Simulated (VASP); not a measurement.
# ZrS2: quasiparticle gap under strain

Wanted: the deformation potential of the gap of ZrS2, from G0W0. The cell is of the CdI2 type, one of the forms listed for this formula. The start is a cell from a database of measured crystal structures.

Program: VASP 6.6.1. Level of theory: PBE; plane waves and PAW (Zr_sv, S), in the first sound run; inputs show where later runs differ. Results are calculated unless marked as measured.

### Step 1. The structure

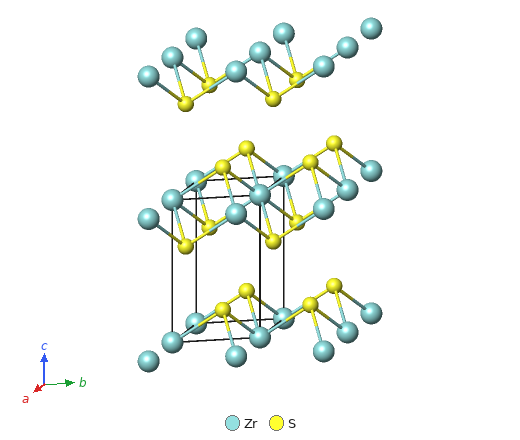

The cell as given, slightly off an axis (zirconium light teal, sulfur yellow). 2×2×2 cells are drawn. Bonds to atoms that aren't drawn are left out. Some periodic images of atoms are drawn too.

### Step 2. Relaxation

The atoms are relaxed first inside the given cell, which is kept (ISIF = 2), since band edges depend on the positions.

INCAR reads:

```
SYSTEM = ZrS2
PREC = Accurate
ENCUT = 400
EDIFF = 1E-06
NELM = 100
ISMEAR = 0
SIGMA = 0.05
LREAL = .FALSE.
ALGO = Normal
GGA = PE
NBANDS = 18
LASPH = .TRUE.
LWAVE = .FALSE.
LCHARG = .FALSE.
KPAR = 8
IBRION = 2
NSW = 60
ISIF = 2
EDIFFG = -0.01
```

POSCAR reads:

```
ZrS2
1.0
    3.6299990406      0.0000000000      0.0000000000
   -1.8149995203      3.1436713848      0.0000000000
    0.0000000000      0.0000000000      5.8500000000
Zr S
1 2
Direct
    0.0000000000      0.0000000000      0.0000000000
    0.6666666667      0.3333333333      0.7508000000
    0.3333333333      0.6666666667      0.2492000000
```

KPOINTS reads:

```
Automatic mesh
0
Gamma
7 7 4
0 0 0
```

The projector-augmented-wave data sets are Zr_sv and S (PBE family, release 64).

Started as:

```console
$ mpirun -np 8 vasp_std
```

The log of the run:

```text
[banner, memory and clock lines left out]
running    8 mpi-ranks, on    1 nodes
 distrk:  each k-point on    1 cores,    8 groups
 distr:  one band on    1 cores,    1 groups

 POSCAR found type information on POSCAR ZrS
 POSCAR found :  2 types and       3 ions
|                                                                             |
|           W    W    AA    RRRRR   N    N  II  N    N   GGGG   !!!           |
|           W    W   A  A   R    R  NN   N  II  NN   N  G    G  !!!           |
|           W    W  A    A  R    R  N N  N  II  N N  N  G       !!!           |
|           W WW W  AAAAAA  RRRRR   N  N N  II  N  N N  G  GGG   !            |
|           WW  WW  A    A  R   R   N   NN  II  N   NN  G    G                |
|           W    W  A    A  R    R  N    N  II  N    N   GGGG   !!!           |
|                                                                             |
|     For optimal performance we recommend to set                             |
|       NCORE = 2 up to number-of-cores-per-socket                            |
|     NCORE specifies how many cores store one orbital (NPAR=cpu/NCORE).      |
|     This setting can greatly improve the performance of VASP for DFT.       |
|     The default, NCORE=1 might be grossly inefficient on modern             |
|     multi-core architectures or massively parallel machines. Do your        |
|     Unfortunately you need to use the default for GW and RPA                |
|     calculations (for HF NCORE is supported but not extensively tested      |
|     yet).                                                                   |
|                                                                             |

 LDA part: xc-table for (Slater+PW92), standard interpolation
 POSCAR, INCAR and KPOINTS ok, starting setup
 FFT: planning ... GRIDC
 FFT: planning ... GRID_SOFT
 FFT: planning ... GRID
 WAVECAR not read
 entering main loop
       N       E                     dE             d eps       ncg     rms          rms(c)
DAV:   1     0.143821527667E+03    0.14382E+03   -0.10586E+04  1016   0.102E+03
DAV:   2    -0.155029203686E+02   -0.15932E+03   -0.15558E+03  1322   0.262E+02
DAV:   3    -0.233165696053E+02   -0.78136E+01   -0.77828E+01  1710   0.542E+01
DAV:   4    -0.234179643124E+02   -0.10139E+00   -0.10130E+00  1384   0.611E+00
DAV:   5    -0.234215034966E+02   -0.35392E-02   -0.35385E-02  1546   0.856E-01    0.165E+01
DAV:   6    -0.214328200437E+02    0.19887E+01   -0.64100E+00  1142   0.145E+01    0.805E+00
DAV:   7    -0.213750538444E+02    0.57766E-01   -0.59384E-01  1480   0.424E+00    0.394E+00
DAV:   8    -0.213814054890E+02   -0.63516E-02   -0.87368E-02  1264   0.183E+00    0.720E-01
DAV:   9    -0.213812976335E+02    0.10786E-03   -0.11636E-02  1218   0.690E-01    0.522E-01
DAV:  10    -0.213816098205E+02   -0.31219E-03   -0.22798E-03  1250   0.347E-01    0.281E-01
DAV:  11    -0.213815369359E+02    0.72885E-04   -0.23997E-04  1228   0.109E-01    0.560E-02
DAV:  12    -0.213815613706E+02   -0.24435E-04   -0.87156E-05  1150   0.565E-02    0.403E-02
DAV:  13    -0.213815593009E+02    0.20697E-05   -0.66323E-06  1248   0.136E-02    0.160E-02
DAV:  14    -0.213815593683E+02   -0.67395E-07   -0.91560E-07   946   0.531E-03
   1 F= -.21381559E+02 E0= -.21381559E+02  d E =-.213816E+02
 curvature:   0.00 expect dE= 0.000E+00 dE for cont linesearch  0.000E+00
 trial: gam= 0.00000 g(F)=  0.937E-03 g(S)=  0.000E+00 ort = 0.000E+00 (trialstep = 0.100E+01)
 search vector abs. value=  0.937E-03
 bond charge predicted
       N       E                     dE             d eps       ncg     rms          rms(c)
DAV:   1    -0.213820954076E+02   -0.53611E-03   -0.49077E-02  1018   0.960E-01    0.150E-01
DAV:   2    -0.213822233551E+02   -0.12795E-03   -0.17822E-03  1164   0.232E-01    0.663E-02
DAV:   3    -0.213822198830E+02    0.34721E-05   -0.31278E-05  1646   0.336E-02    0.405E-02
DAV:   4    -0.213822179537E+02    0.19294E-05   -0.22152E-05  1156   0.249E-02    0.692E-03
DAV:   5    -0.213822175548E+02    0.39889E-06   -0.30022E-06  1102   0.987E-03
   2 F= -.21382218E+02 E0= -.21382218E+02  d E =-.658187E-03
 trial-energy change:   -0.000658  1 .order   -0.000661   -0.000937   -0.000385
 step:   1.6967(harm=  1.6967)  dis= 0.00807  next Energy=   -21.382354 (dE=-0.795E-03)
 bond charge predicted
       N       E                     dE             d eps       ncg     rms          rms(c)
DAV:   1    -0.213822947141E+02   -0.76760E-04   -0.24009E-02  1014   0.671E-01    0.107E-01
DAV:   2    -0.213823578198E+02   -0.63106E-04   -0.87965E-04  1174   0.163E-01    0.470E-02
DAV:   3    -0.213823559978E+02    0.18220E-05   -0.15235E-05  1640   0.234E-02    0.287E-02
DAV:   4    -0.213823548289E+02    0.11689E-05   -0.10972E-05  1174   0.175E-02    0.492E-03
DAV:   5    -0.213823546383E+02    0.19054E-06   -0.14113E-06   820   0.689E-03
   3 F= -.21382355E+02 E0= -.21382355E+02  d E =-.795270E-03
 curvature:  -0.85 expect dE=-0.252E-07 dE for cont linesearch -0.252E-07
 trial: gam=-0.00560 g(F)=  0.297E-07 g(S)=  0.000E+00 ort = 0.528E-05 (trialstep = 0.114E+01)
 search vector abs. value=  0.101E-09
 reached required accuracy - stopping structural energy minimisation
```

Wall time 10 s (8 MPI ranks of AMD EPYC 7R43, shared host); peak memory 1.2 GiB; 70 s of CPU time.

The logs omit lines about the potential files and the build; timing stands in the text.

OUTCAR, selected parts (step 2):

```text
ion  position               nearest neighbor table
   1  0.000  0.000  0.000-   2 2.55   3 2.55   3 2.55   2 2.55   2 2.55   3 2.55
   2  0.667  0.333  0.751-   1 2.55   1 2.55   1 2.55
   3  0.333  0.667  0.249-   1 2.55   1 2.55   1 2.55

  LATTYP: Found a hexagonal cell.
 ALAT       =     3.6299990406
 C/A-ratio  =     1.6115706739

 Subroutine GETGRP returns: Found 12 space group operations
 (whereof 12 operations were pure point group operations)

The static configuration has the point symmetry D_3d.

 Found     28 irreducible k-points:

   k-points           NKPTS =     28   k-points in BZ     NKDIM =     28   number of bands    NBANDS=     18

   dimension x,y,z NGX =    24 NGY =   24 NGZ =   40
   dimension x,y,z NGXF=    48 NGYF=   48 NGZF=   80

   ENCUT  =  400.0 eV  29.40 Ry    5.42 a.u.   5.92  5.92  9.54*2*pi/ulx,y,z

   NELECT =      24.0000    total number of electrons

 k-points in reciprocal lattice and weights: Automatic mesh
   0.00000000  0.00000000  0.00000000       0.005
   0.14285714  0.00000000  0.00000000       0.031
   0.28571429  0.00000000  0.00000000       0.031
   0.42857143  0.00000000  0.00000000       0.031
   0.14285714  0.14285714  0.00000000       0.031
   0.28571429  0.14285714  0.00000000       0.061
   0.42857143  0.14285714  0.00000000       0.031
   0.28571429  0.28571429  0.00000000       0.031
   0.00000000  0.00000000  0.25000000       0.010
[...]
0.42857143  0.14285714  0.50000000       0.031
   0.28571429  0.28571429  0.50000000       0.031

 average (electrostatic) potential at core
       1 -79.0290       2 -85.6343       3 -85.6343

 E-fermi :   5.1421

 k-point     1 :       0.0000    0.0000    0.0000
  band No.  band energies     occupation
    ...
      8       2.1086      2.00000
      9       2.1086      2.00000
     10       4.8069      2.00000
     11       4.8069      2.00000
     12       4.9055      2.00000
     13       6.4599      0.00000
     14       6.4599      0.00000
     15       7.1259      0.00000
     16       9.7302      0.00000
     17       9.7302      0.00000
    ...

 k-point     2 :       0.1429    0.0000    0.0000
  band No.  band energies     occupation
    ...
      8       1.9121      2.00000
      9       2.2283      2.00000
     10       3.6139      2.00000
     11       4.3036      2.00000
     12       4.8485      2.00000
     13       6.4906      0.00000
     14       7.0415      0.00000
     15       7.3808      0.00000
     16       9.4530      0.00000
     17       9.7302      0.00000
    ...

 k-point     3 :       0.2857    0.0000    0.0000
  band No.  band energies     occupation
    ...
      8       1.7333      2.00000
      9       2.0403      2.00000
     10       2.4096      2.00000
     11       3.7676      2.00000
     12       4.1182      2.00000
     13       6.1667      0.00000
     14       7.7412      0.00000
     15       8.0086      0.00000
     16      10.0799      0.00000
     17      10.0972      0.00000
    ...

  Total        1.1650554      1.1650554      0.8268585     -0.0000000      0.0000000      0.0000000
  in kB       27.9613184     27.9613184     19.8445958     -0.0000000      0.0000000      0.0000000
  external PRESSURE =      25.2557442 kB  Pullay stress =       0.0000000 kB

  energy-cutoff  :      400.00
  volume of cell :       66.76
      direct lattice vectors                 reciprocal lattice vectors
     3.629999041  0.000000000  0.000000000     0.275482166  0.159049703  0.000000000
    -1.814999520  3.143671385  0.000000000     0.000000000  0.318099406  0.000000000
     0.000000000  0.000000000  5.850000000     0.000000000  0.000000000  0.170940171

 POSITION                                       TOTAL-FORCE (eV/Angst)
 -----------------------------------------------------------------------------------
      0.00000      0.00000      0.00000         0.000000      0.000000      0.000000
      1.81500      1.04789      4.38411        -0.000000      0.000000     -0.000555
     -0.00000      2.09578      1.46589         0.000000     -0.000000      0.000555
 -----------------------------------------------------------------------------------
    total drift:                               -0.000000      0.000000     -0.000000

  FREE ENERGIE OF THE ION-ELECTRON SYSTEM (eV)
  ---------------------------------------------------
  free  energy   TOTEN  =       -21.3823546383 eV

  energy  without entropy=      -21.3823546383  energy(sigma->0) =      -21.38235464

 reached required accuracy - stopping structural energy minimisation

[... 3 further parts left out ...]
```

CONTCAR:

```
ZrS2
   1.00000000000000
     3.6299990406000000    0.0000000000000000    0.0000000000000000
    -1.8149995203000000    3.1436713848000002    0.0000000000000000
     0.0000000000000000    0.0000000000000000    5.8499999999999996
  Zr              S
     1     2
Direct
     0.0000000000000000    0.0000000000000000    0.0000000000000000
     0.6666666667000030    0.3333333332999970    0.7494213467432314
     0.3333333332999970    0.6666666667000030    0.2505786532567687
```

The run keeps the 12 symmetry operations of its start, so it cannot find a distortion of lower symmetry.

The steps of the relaxation:

| step | energy less that of the first step (eV) | largest force (eV/Å) |
| --- | --- | --- |
| 1 | 0.0000 | 0.0985 |
| 2 | -0.0007 | 0.0405 |
| 3 | -0.0008 | 0.0006 |

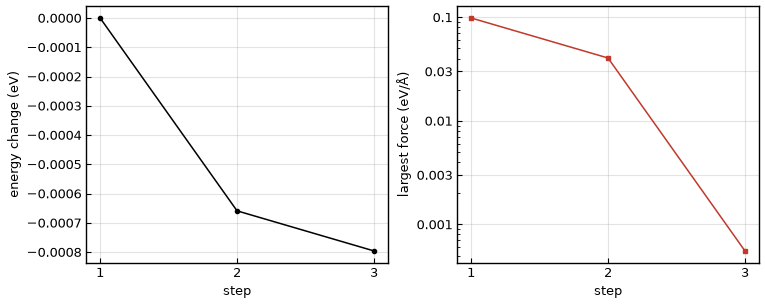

Energy and largest force along the relaxation.

The relaxed structure:

```cif
data_structure
_symmetry_space_group_name_H-M 'P 1'
_symmetry_Int_Tables_number 1
_cell_length_a 3.6300
_cell_length_b 3.6300
_cell_length_c 5.8500
_cell_angle_alpha 90.000
_cell_angle_beta 90.000
_cell_angle_gamma 120.000
_cell_volume 66.76
loop_
_atom_site_label
_atom_site_type_symbol
_atom_site_fract_x
_atom_site_fract_y
_atom_site_fract_z
_atom_site_occupancy
Zr1 Zr 0.00000 0.00000 0.00000 1
S2 S 0.66667 0.33333 0.74942 1
S3 S 0.33333 0.66667 0.25058 1
```

This step gave:

```
free energy (TOTEN) : -21.38 eV
Fermi energy        : 5.142 eV
pressure            : 2.526 GPa
```

At PBE, with these data sets, the largest force is down to 5.5e-4 eV/Å.

(Part 1 of 5 ends here.)

[Lines on the potential files, build, host, timing and source positions are cut from VASP's logs without a mark.]

[Logs are printed without paths, hosts, clocks, repeated set-up lines and the standing remarks that a program may print on its own settings, such as how far it seeks lower states.]

[Hosts, paths, dates, database ids (printed as entryN), source tags and the programs' standing remarks are cut or masked in the printed files.]

[Pressures printed for these runs are not shown converged in the cutoff: they can be off by several GPa and have the wrong sign.]

[In band tables of VASP the shares of atoms and orbitals are scaled to a sum of 1 inside the atoms' spheres.]
